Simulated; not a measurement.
# ZnCl₂: the ⁶⁷Zn central transition at 9.4 and 18.8 T

ZnCl₂ (space group R3̄m, No. 166). The field gradients at the nuclei come from an LDA calculation by the program. ⁶⁷Zn has spin 5/2. Drawn is its central transition under fast spinning, to second order in the quadrupolar coupling, with 13 ppm of broadening; dotted lines mark the isotropic shift.

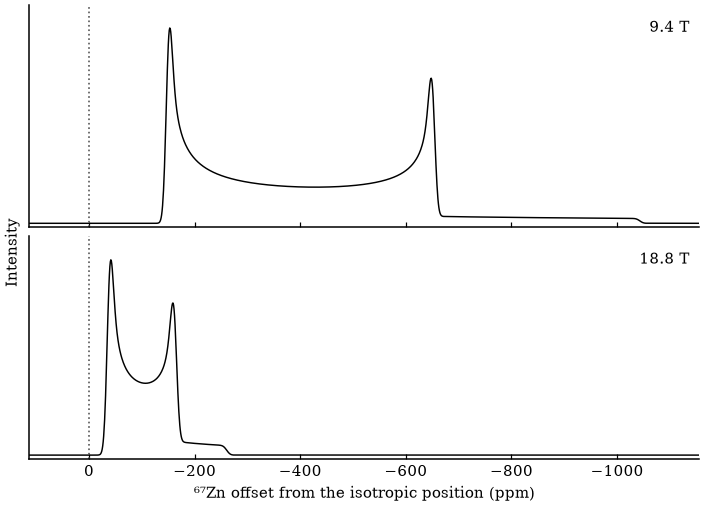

| site | neighbours | atoms in the computed cell | C_Q (MHz) | η |
| --- | --- | --- | --- | --- |
| Zn | six Cl at 2.50 Å | 1 | 6.62 | 0.00 |

One site gives one such line: its steps and horns come from crystallites in all orientations, not from several sites. The second-order effect pulls the line to the right of its isotropic position, the centre of gravity of Zn by 417.2 ppm at 9.4 T and by 104.3 ppm at 18.8 T. In ppm it falls with the square of the field, so the width shrinks by the same factor, 4.0.

Run time: 3.7 s on 2 threads of Arm Neoverse N1, shared host (SCF and fields at the nuclei, LDA, ZnCl2, 3 atoms, k-mesh 6×6×6, cutoff 420 eV).
